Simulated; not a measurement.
# ZnSe: nanowires, part 2 of 2

This session works out the energy, period and gap of thin wires, starting from ZnSe.

DFT PBE, scalar-relativistic, plane waves, PAW.

## (7) The relaxation run

Pressure and volume refer to the whole cell with its vacuum; only the period along c may change.

Input file input.yaml:

```yaml
crystal:
  lattice:
    - [19.1, 0.0, 0.0]
    - [0.0, 19.3, 0.0]
    - [0.0, 0.0, 4.05302313]
  atoms:
    - { symbol: Zn, position: [0.553050041, 0.5371233179, 0.0], spin: 0.3 }
    - { symbol: Zn, position: [0.553050041, 0.2401367749, 0.0], spin: 0.3 }
    - { symbol: Se, position: [0.553050041, 0.6113699536, 0.5], spin: 0.3 }
    - { symbol: Se, position: [0.553050041, 0.3143834107, 0.5], spin: 0.3 }
    - { symbol: Zn, position: [0.446949959, 0.6856165893, 0.5], spin: 0.3 }
    - { symbol: Zn, position: [0.446949959, 0.3886300464, 0.5], spin: 0.3 }
    - { symbol: Se, position: [0.2347497952, 0.4628766821, 0.0], spin: 0.3 }
    - { symbol: Se, position: [0.6591501229, 0.7598632251, 0.0], spin: 0.3 }
    - { symbol: Se, position: [0.6591501229, 0.4628766821, 0.0], spin: 0.3 }
    - { symbol: Zn, position: [0.2347497952, 0.3886300464, 0.5], spin: 0.3 }
    - { symbol: Zn, position: [0.6591501229, 0.6856165893, 0.5], spin: 0.3 }
    - { symbol: Zn, position: [0.6591501229, 0.3886300464, 0.5], spin: 0.3 }
    - { symbol: Se, position: [0.446949959, 0.7598632251, 0.0], spin: 0.3 }
    - { symbol: Se, position: [0.446949959, 0.4628766821, 0.0], spin: 0.3 }
    - { symbol: Zn, position: [0.3408498771, 0.5371233179, 0.0], spin: 0.3 }
    - { symbol: Zn, position: [0.3408498771, 0.2401367749, 0.0], spin: 0.3 }
    - { symbol: Zn, position: [0.7652502048, 0.5371233179, 0.0], spin: 0.3 }
    - { symbol: Se, position: [0.3408498771, 0.6113699536, 0.5], spin: 0.3 }
    - { symbol: Se, position: [0.3408498771, 0.3143834107, 0.5], spin: 0.3 }
    - { symbol: Se, position: [0.7652502048, 0.6113699536, 0.5], spin: 0.3 }
basis:
  ecutwfc: 420
kpoints:
  mp_grid: { grid: [1, 1, 8] }
hamiltonian:
  xc: pbe
scf:
  occupations: { method: gaussian, width: 0.05 }
  lower_state_search: "off"
output:
  forces: true
  stress: true
  eigenvalues: true
  populations: true
  write_density: true
  write_potential: true
  elf: true
  volumetric_format: npy
magnetization:
  spin_polarized: true
relax:
  adjacent_minimum: "off"
  f_tol: 0.02
  max_steps: 45
  cell: { fix: [a, b, alpha, beta, gamma], stress_tol: 0.03 }
```

On the command line:

```sh
$ dft run input.yaml --threads 4 --pin off --max-ram 11264MiB --backend cpu --events-out ev --progress --plain --runs-dir out
```

Log:

```text
Warning: RAYON_NUM_THREADS=4 ignored (pool sized by the plan → 4); use --threads N
Engine: dft, aarch64-unknown-linux-gnu
Pseudopotentials: kind: paw
Pseudopotential: Zn, paw, valence charge 12, recommended cutoff 420 eV (normal), Zn.paw
Pseudopotential: Se, paw, valence charge 16, recommended cutoff 420 eV (normal), Se.paw
Functional definition: PBE
  parameter kappa = 0.804
  parameter beta = 0.06672455060314922
  exchange = pbe_x(kappa = kappa, mu = beta*pi^2/3)
  correlation = pbe_c(beta = beta)
Crystal: 20 atoms, lattice volume = 1494.066 Å³
Basis set: ecut = 420 eV, 29199 PW (Γ), exchange–correlation on 256×270×60 points (8 copies of the dense FFT grid, shifted against one another)
Bands: 172, of which v1, the nominal top of the filled ones, is band 140 counted from 1 (139 counted from 0)
Symmetry: 2 space group operations
Space group: Pm (ITA 6), of the structure as read, at distance tolerance 1.1e-4 Å
Magnetic group: BNS 6.18 (UNI 25), of the structure as read, at distance tolerance 1.1e-4 Å
k-points: 5 of 8
Non-local potential: Zn, projectors of the file, l = 0: 2, l = 1: 2, l = 2: 3, l = 3: 1
Non-local potential: Se, projectors of the file, l = 0: 2, l = 1: 2, l = 2: 3, l = 3: 1
PAW form: soft (Blöchl's): semilocal exchange-correlation on the pseudo side does not see the compensation charge
PAW one-centre angular grid: Zn, 590 points (default); XC on 64 Gauss nodes
PAW one-centre angular grid: Se, 590 points (default); XC on 64 Gauss nodes
Initial density: superposition of atomic densities (neutral atoms: chi_scale 0, normalization atom)
Starting moments: Σ|m| = 6 μB on 20 of 20 sites
Initial wavefunctions: pseudopotential atomic-orbital guess
Functional: x = pbe(κ = 0.804, μ = 0.2195149727645171), c = pbe(β = 0.06672455060314922)
SCF iter   1: F=—  HF=-87893.084695 eV  |F-HF|=—  |Δ(HF+E_count)|=         —  Δρ=2.04e-2 (↑2.04e-2 ↓1.67e-2)  dr2=5.02e1  dr2_m=2.95e0  M=0.000 μB ∫|m|=0.253 μB  β_m=0.30  ethr=3.10e-3  ⟨swp⟩=8.1  Hψ=7276  notcnv=0  defer=111
preconditioner: auto → Resta (q_TF=auto, 2.064 Å⁻¹)  ε∞=2.7  [insulator: Δε(μ)=1.401 eV  Ē_g=9.832 eV  σ=0.050 eV  W_gap=1.00  n_scr=238 (ndim 8)  ℏωp=12.9 eV  f_vac=0.631  D(μ)=0.00/eV (n_scr^D=0)  ε∞_Penn≈2.7  vacuum switching on, ρ_ref=7.0e-3 e/Å³]
spin=Collinear: Resta preconditioning applied to the charge; magnetization (m = ρ↑ − ρ↓) channel mixes plain (no charge-response kernel on spin).
SCF iter   2: F=—  HF=-87894.657514 eV  |F-HF|=—  |Δ(HF+E_count)|=    1.57e0  Δρ=1.94e-2 (↑1.92e-2 ↓1.94e-2)  dr2=2.80e2  dr2_m=1.46e0  M=0.342 μB ∫|m|=0.431 μB  β_m=0.30  ethr=3.10e-3  ⟨swp⟩=2.8  Hψ=2804  notcnv=0  defer=274
preconditioner: auto → LDOS  [metal: Δε(μ)=0.049 eV  Ē_g=9.888 eV  σ=0.050 eV  W_gap=0.44  n_scr=238 (ndim 8)  ℏωp=12.9 eV  f_vac=0.631  D(μ)=8.48/eV (n_scr^D=28)]
spin=Collinear: LDOS preconditioning applied to the charge; magnetization (m = ρ↑ − ρ↓) channel mixes plain (no charge-response kernel on spin).
SCF iter   3: F=—  HF=-87887.040212 eV  |F-HF|=—  |Δ(HF+E_count)|=    7.62e0  Δρ=1.08e-2 (↑1.00e-2 ↓1.08e-2)  dr2=2.72e1  dr2_m=7.39e-1  M=0.000 μB ∫|m|=0.145 μB  β_m=0.30  ethr=3.10e-3  ⟨swp⟩=2.1  Hψ=2123  notcnv=0  defer=260
SCF iter   4: F=—  HF=-87886.966765 eV  |F-HF|=—  |Δ(HF+E_count)|=   7.34e-2  Δρ=9.72e-3 (↑8.63e-3 ↓9.72e-3)  dr2=4.48e1  dr2_m=3.62e-1  M=0.521 μB ∫|m|=0.582 μB  β_m=0.30  ethr=3.10e-3  ⟨swp⟩=2.0  Hψ=2120  notcnv=0  defer=262
SCF iter   5: F=—  HF=-87885.337173 eV  |F-HF|=—  |Δ(HF+E_count)|=    1.63e0  Δρ=4.97e-3 (↑4.50e-3 ↓4.97e-3)  dr2=3.57e0  dr2_m=1.85e-1  M=0.140 μB ∫|m|=0.199 μB  β_m=0.30  ethr=3.10e-3  ⟨swp⟩=2.0  Hψ=2028  notcnv=0  defer=260
SCF iter   6: F=—  HF=-87885.256902 eV  |F-HF|=—  |Δ(HF+E_count)|=   8.03e-2  Δρ=4.00e-3 (↑4.00e-3 ↓3.63e-3)  dr2=5.08e0  dr2_m=1.01e-1  M=0.616 μB ∫|m|=0.653 μB  β_m=0.30  ethr=1.27e-3  ⟨swp⟩=1.3  Hψ=1833  notcnv=0  defer=260
Mixer restart at iter 6: flushing history
[... 45 lines left out ...]
[... 105 lines left out ...]
relax step   5: F+E_penalty+E_count = -87888.32665268 eV  Δ(F+E_penalty+E_count) = -7.845e-1 eV  max|allowed force component| = 1.203e0 eV/Å  Δτ_max = 0.1951 Å  P = -0.277 GPa  Ω = 1494.098 Å³  energy of the carried Pulay correction = -2.865e-6 eV  fix = [a, b, alpha, beta, gamma]  reactions: a -1.118, b -0.048 GPa; gamma +0.025 GPa/rad  (17 SCF iters, dr2 threshold 2.00e-6 eV, accepted)
[... 79 lines left out ...]
relax step   9: F+E_penalty+E_count = -87890.11187597 eV  Δ(F+E_penalty+E_count) = -2.005e-1 eV  max|allowed force component| = 3.865e-1 eV/Å  Δτ_max = 0.0945 Å  P = -0.197 GPa  Ω = 1488.965 Å³  energy of the carried Pulay correction = +4.621e-4 eV  fix = [a, b, alpha, beta, gamma]  reactions: a -0.352, b -0.141 GPa; gamma +0.037 GPa/rad  (13 SCF iters, accepted)
[... 5 lines left out ...]
spin=Collinear: Resta preconditioning applied to the charge; magnetization (m = ρ↑ − ρ↓) channel mixes plain (no charge-response kernel on spin).
[... 5 lines left out ...]
Step cancelled. What follows is not a result of the run: it is the report of the last solve that finished, which converged after 13 SCF iterations.
Magnetization: 0.0000 μB (140.0000 up, 140.0000 down)
Absolute magnetization: 0.0000 μB (∫|ρ↑−ρ↓|, with the PAW one-centre terms)
Spin contamination: 0.0000 ħ² per cell (⟨S²⟩ above its minimum at these occupations)
Per-site moments (μB) at R_I (Å): [(-2.4713388641485963e-9, 0.9895241420894104), (1.0833584298873895e-7, 1.0044999769581144), (-1.3814000302808203e-8, 0.9895241420894104), (3.745603959205515e-9, 0.9793285665059254), (3.981049384241083e-9, 1.001952876108091), (8.785145554632681e-9, 1.0135588688522772), (-4.3899409797493295e-8, 0.981889556704609), (7.401610136882553e-8, 1.0147918898033035), (7.891603735370172e-9, 0.9905557408798193), (-4.499316192459746e-9, 0.981889556704609), (2.3693483730446093e-9, 1.019723268269217), (5.851075652892172e-9, 0.9793285665059254), (-8.085663094832879e-8, 1.0147918898033035), (6.36386642669859e-9, 1.010151714798801), (2.3196328755944693e-9, 1.012570019922361), (-1.1996961293360589e-7, 1.0044999769581144), (2.3755336610126173e-9, 0.9883921734753975), (1.718509123876303e-8, 1.001952876108091), (-2.1409790803709287e-7, 1.0214633535856963), (2.8301047623685127e-8, 0.9883921734753975)]
Free energy (F): -87890.111876 eV
Harris-Foulkes:  -87890.111876 eV  (|F-HF|=1.31e-10)
Internal energy: -87890.111876 eV  (E = F + TS)
E sigma→0 (E₀):  -87890.111876 eV
Fermi energy:    -0.779629 eV
--- Per-component energies (eV) ---
  E_band       = -6141.984474
  E_kinetic    = 2483.736372
  E_local      = -197661.324046  (includes V_loc(G=0)·N_el)
  E_nonlocal   = 184.315626
  E_hartree    = 96061.095914
  E_xc         = -2404.397219
  E_vxc        = -1487.664665  (∫ρ·V_xc dr)
  E_paw        = -37393.708547  (= ΣΔE_a)
  E_vpaw       = -1783.230042  (= ΣTr[D̂ρ^β])
  E_aug_tail   = -0.009529  (compensation charges beyond the density's cutoff)
  E_ewald      = 50840.179554
  E_smearing   = -0.000000  (= −TS)
  E_closure    = 0.000000  (closes the sum)
  Σ components = -87890.111876   (vs F -87890.111876, Δ=0.00e0)
--- Forces (eV/Å), atoms counted from 1 ---
  atom   1  Zn    -0.00744780    -0.17577163    -0.00000000
  atom   2  Zn    -0.38648303     0.21524325    -0.00000000
  atom   3  Se     0.00481578    -0.05754880     0.00000000
  atom   4  Se     0.05286724    -0.12203954     0.00000000
  atom   5  Zn     0.11995450    -0.06834253     0.00000000
  atom   6  Zn    -0.02862300    -0.08682906    -0.00000000
  atom   7  Se     0.10367025     0.07740556     0.00000000
  atom   8  Se    -0.17072140    -0.03978102    -0.00000000
  atom   9  Se     0.03204911    -0.06414555     0.00000000
  atom  10  Zn     0.06987692     0.03028274     0.00000000
  atom  11  Zn    -0.09620216    -0.02084044    -0.00000000
  atom  12  Zn     0.01712594     0.01415534     0.00000000
  atom  13  Se     0.14563011    -0.04187776     0.00000000
  atom  14  Se     0.02415160    -0.06668918     0.00000000
  atom  15  Zn    -0.04019226     0.07019194    -0.00000000
  atom  16  Zn     0.37780105     0.16878744     0.00000000
  atom  17  Zn    -0.08345167     0.11243193    -0.00000000
  atom  18  Se     0.07528179     0.04895747     0.00000000
  atom  19  Se    -0.08124408    -0.10106750    -0.00000000
  atom  20  Se    -0.12885822     0.10747565    -0.00000000
  max |Σ_I F_I| component: 1.69e-6 eV/Å
--- Stress (GPa, compression-positive) ---
       -0.366378      -0.036757      -0.000000
       -0.036757      -0.155153      -0.000000
       -0.000000      -0.000000      -0.111739
  P = ⅓ Tr σ = -0.2111 GPa (-2.111 kbar)
--- Band table (eV; the first three rows and the last of 10) ---
[... 4 lines left out ...]
End of that report.
Error: SIGTERM received: cancelled by the caller after 6 completed SCF iterations
```

Wall time 39 min (4 threads of Arm Neoverse V1, shared host).

Relaxation path:

```csv
step,energy from step 1 (eV/cell),largest force component (eV/Å),pressure (GPa),volume (Å³)
1,0.0000,1.5070,-0.30,1494.07
2,-1.0135,0.7263,-0.20,1493.30
3,-1.6987,0.6216,-0.15,1495.95
4,-2.2834,0.8806,-0.20,1495.62
5,-3.0679,1.2033,-0.28,1494.10
6,-4.0496,1.3020,-0.28,1491.54
7,-4.6526,0.4710,-0.21,1489.53
8x,-4.5261,2.1267,-0.16,1489.78
9,-4.8531,0.3865,-0.20,1488.97
```

Step 1 is the start. 1 step was tried and not accepted (8; marked x where the table lists them). The job hit its time limit at 9 steps, unconverged.

| input's cell | before | last step | change |
| --- | --- | --- | --- |
| a (Å) | 19.100 | 19.100 | +0.0 % |
| b (Å) | 19.300 | 19.300 | +0.0 % |
| c (Å) | 4.053 | 4.039 | -0.3 % |
| volume (Å³/atom) | 74.70 | 74.45 | -0.3 % |

The atom that moved most is Se13, by 0.84 Å, apart from the change of the cell.

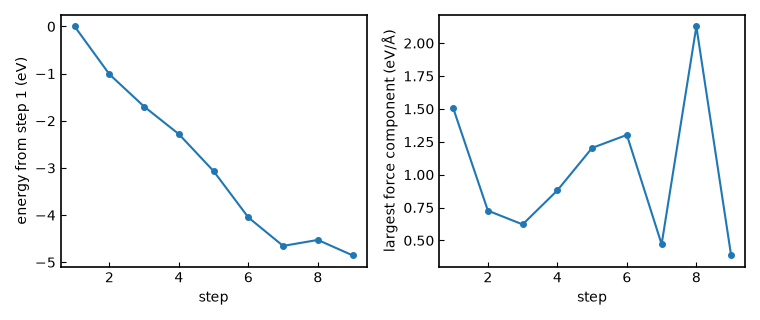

How energy and force went from step to step.

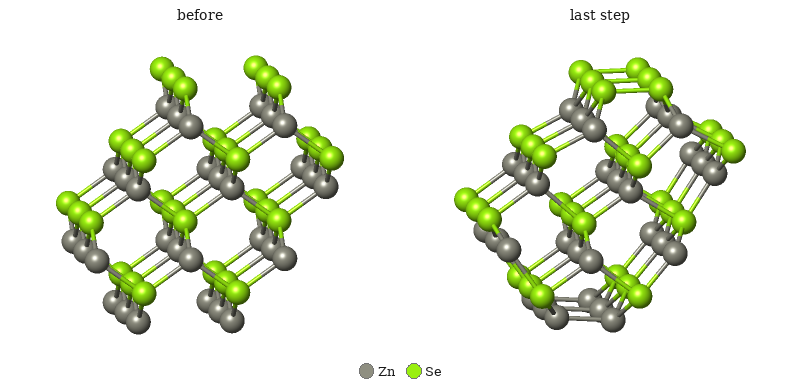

Before and after, at one scale, seen nearly along the c axis. 1×1×3 cells are drawn, without the box.

## (8) Outcome

The summary covers parts 1 to 2.

```
                          quantity                                                                                                  value
[110] wire, 12 host atoms a period  excess energy 0.444 eV per host atom; line energy 1.313 eV/Å; period 4.053 Å; gap on the mesh 0.15 eV
[110] wire, 20 host atoms a period                                                                                                timeout
```

**Reading.** The excess is the price of the bonds that surface atoms lack. The gap falls under the bulk's 1.15 eV: bare surfaces leave dangling-bond states in it. A moment of up to 2.0 μB a cell appears; one spin start was tried, so other spin states may lie lower. Each relaxation kept the symmetry of its start.

These are semilocal Kohn-Sham gaps, which aren't the measured quantity. Such gaps usually fall short of the measured ones.
